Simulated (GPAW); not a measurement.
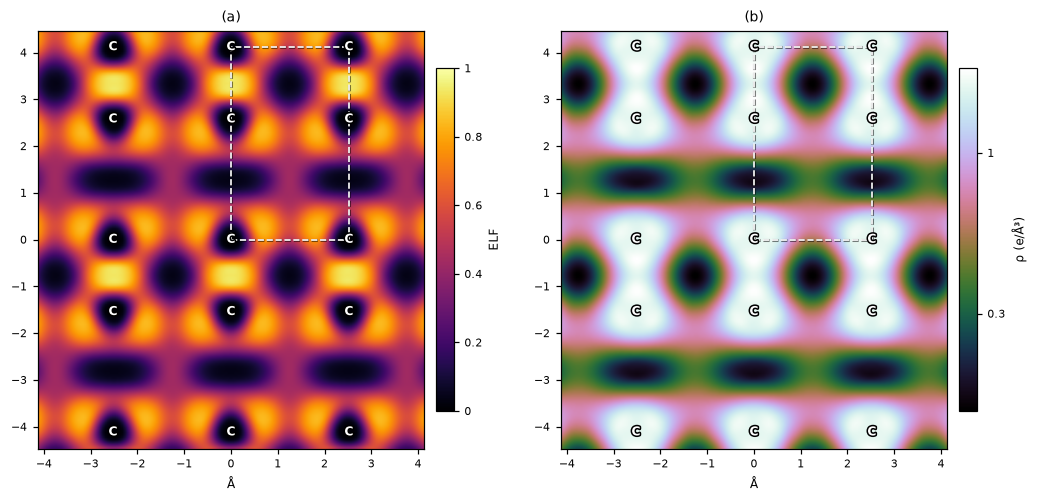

Figure 1: C. (a) ELF; (b) valence charge density (pseudo) on the (010) plane of the conventional cell.

Space group P6₃/mmc; computed pressure about 3 GPa in this cell.

These are results of Kohn-Sham DFT of a periodic cell, PBE, GPAW PAW data sets (gpaw-data 1.2.1) (GPAW 26.7.0), not measurements.

Describe what can be read from this map.

Atoms in the plane: C.
Atoms just off the plane (C, 0.7 Å away) can leave unmarked features too.
C–C (1.54 Å): ρ is about 1.6 e/Å³ halfway; the ELF peaks at about 0.95 between the atoms; a shared electron pair.
Between the atoms the lowest density in this plane is 0.14 e/Å³.

The PBE single point behind this (4 atoms in its input) took 44 s on one thread of Arm Neoverse V1. The host was shared with other jobs.
